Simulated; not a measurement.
# Atoms in Co₃O₄

Co₃O₄ (space group Fd3̄m, No. 227), with a = 7.976 Å. Cell and atoms were relaxed with PBEsol.

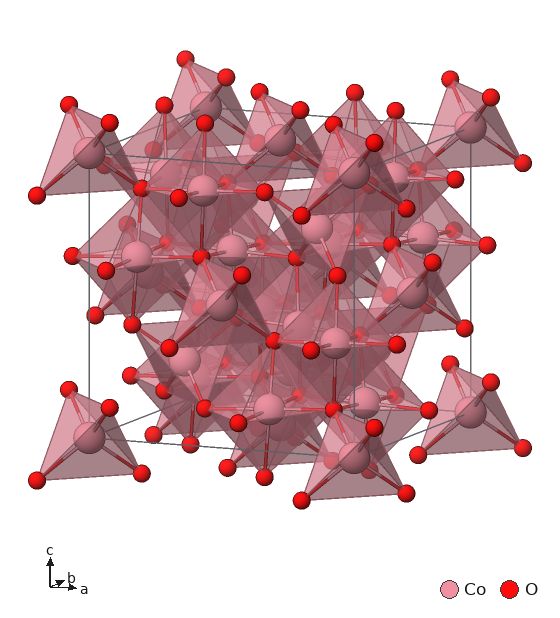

The Co atoms sit inside the shaded polyhedra. The frame is the conventional cell. Atoms beyond the cell are drawn where they complete the neighbours of those inside.

Of the 24 Co atoms in the cell, 8 have four O neighbours, 1.90 Å away, at the corners of a regular tetrahedron. The other 16 have six O neighbours, 1.90 Å away, at the corners of a distorted octahedron. Each O is bound to four Co. Taken together, the bonds run through the whole crystal in three dimensions.

With 8 formula units in a cell of 507.3 Å³ the density is 6.31 g/cm³.

Measured cost: 5.2 min on 4 threads of Intel Xeon at 2.50GHz (Skylake/Cascade Lake), shared host (cell relaxation, PBEsol, spin-polarised, Co3O4, 14 atoms, k-mesh 8×8×8, cutoff 420 eV).
